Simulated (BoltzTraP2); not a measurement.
# MoTe₂: the thermopower peaks and the band gap

MoTe₂ (space group P6₃/mmc, No. 194), with a = 3.518 Å and c = 13.974 Å. Bands from the unnamed code with LDA, interpolated and summed by BoltzTraP2 with a constant relaxation time.

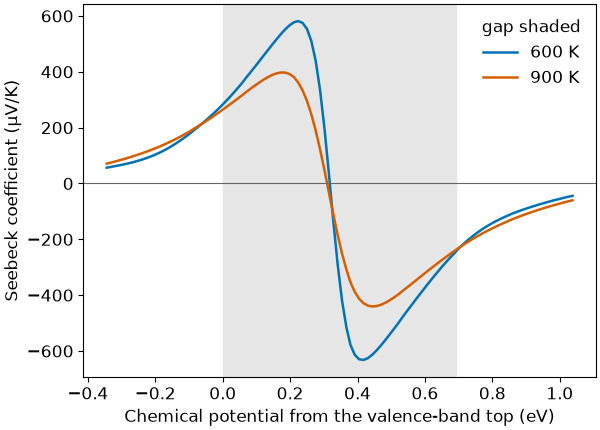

At 600 K S reaches 582 µV/K on the hole side of the gap and −632 µV/K on the electron side. It passes through zero at 0.32 eV, where the parts of holes and electrons cancel, close to the middle of the gap. The rule of Goldsmid and Sharp, E_g ≈ 2e|S|T at the largest |S|, gives 0.76 eV; the gap of these bands is 0.69 eV. LDA tends to make gaps too small, and the peaks with them. Spin–orbit coupling is left out; it would split the bands at the edges, which can change the curves for holes most.

Values given without a source come from calculations.

Wall times in the study that this comes from, which may hold more runs than are used here (LDA, Te2Mo, 6 atoms), all on 4 threads of Arm Neoverse V2, shared host:

| program | run | k-mesh | cutoff | dense mesh | wall time |
| --- | --- | --- | --- | --- | --- |
| unnamed code | relaxation of atoms | 9×9×2 | 420 eV | – | 12 s |
| unnamed code | SCF, dense-mesh levels and bands, from a saved state | 9×9×2 | 420 eV | 18×18×4 | 14 s |
| BoltzTraP2 | BoltzTraP2 interpolation and integration | – | – | 18×18×4 | 4.3 s |
